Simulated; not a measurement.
# Single-point calculation, with input and output: Tl$_{2}$I (charge +1)

- system: Tl$_{2}$I, charge +1
- method: RKS PBE0-D4/def2-SVP

The geometry comes from this level: PBE0-D4/def2-SVP.

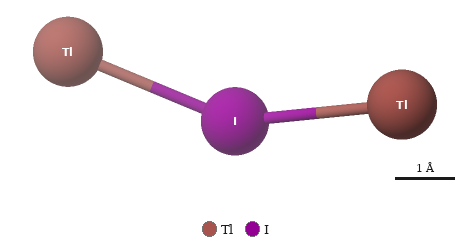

Figure 1. The structure (ball-and-stick view, seen at a tilt). Sticks mark near contacts.

**Input file**
```yaml
crystal:
  periodic: [false, false, false]
  atoms:
    - {symbol: Tl, position_ang: [-0.124954, 0.564526, -2.911515]}
    - {symbol: Tl, position_ang: [0.644642, -0.280312, 2.883952]}
    - {symbol: I, position_ang: [-0.519687, -0.284223, 0.027563]}
basis:
  gaussian: {orbitals: def2-SVP, initial_orbitals: start.molden}
total_charge: 1
hamiltonian: {xc: pbe0, dispersion: d4}
output: {orbitals: {seedname: orbitals}}
```

Launch command:
```bash
dft run in.yaml --threads 4 --pin off --events-out ev --progress --plain --max-ram 3916MiB
```

**The program's output**
```
Functional definition: PBE0
  name "PBE0"
  cite "Adamo & Barone, J. Chem. Phys. 110, 6158 (1999) doi:10.1063/1.478522"
  cite "Perdew, Burke & Ernzerhof, Phys. Rev. Lett. 77, 3865 (1996) doi:10.1103/PhysRevLett.77.3865"
  parent pbe
  parameter a = 0.25
  parameter kappa = 0.804
  parameter beta = 0.06672455060314922
  exchange = (1 - a)*pbe_x(kappa = kappa, mu = beta*pi^2/3) + a*exact_x
  correlation = pbe_c(beta = beta)
1040 factors; integrals over basis functions are off by at most 1.7e-4 eV
mean field evaluation 1: about -17487.5641 eV, gradient 9.7e-2 eV
mean field evaluation 2: about -17487.5751 eV, gradient 5.2e-5 eV
mean field evaluation 4: about -17477.4988 eV, gradient 5.1e1 eV
mean field evaluation 8: about -17487.5694 eV, gradient 1.4e0 eV
mean field evaluation 16: about -17487.5751 eV, gradient 1.8e-5 eV
mean field -17487.57508882 eV, -642.6565310102 hartree, gradient 5.2e-5 eV, S^2 0.000000; 1 other end points of the search recorded, 0 dependent functions left out
reference -17487.57512296 eV, -642.6565322648 hartree; 33, 33 occupied and 45, 45 virtual orbitals, 1040 factors
Total energy: -17487.68703049 eV, -642.6606447905 hartree
```

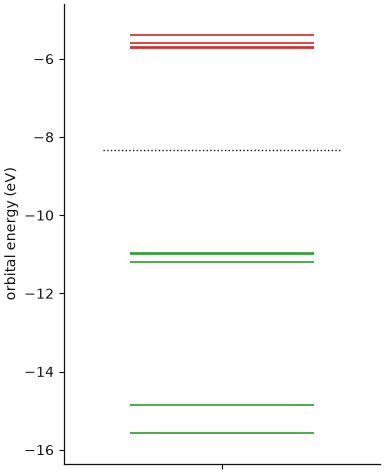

Figure 2. Orbital energies near the frontier; the dotted line parts filled from empty levels, and levels within 0.02 eV of each other stand side by side. Highest filled −10.96 eV, lowest empty −5.73 eV, 5.23 eV apart.

**Summary**

```tsv
quantity	value
outcome	converged
total energy	−17487.6870 eV
mean-field energy	−17487.5751 eV
dispersion energy	−0.1119 eV
SCF solution under orbital rotations	stable
HOMO	−10.96 eV
LUMO	−5.73 eV
hardware	4 threads of Intel Xeon @ 2.50GHz, 180 GiB of memory available, shared host
wall time	3.5 s (CPU time 7.7 s)
peak memory	0.18 GiB
```
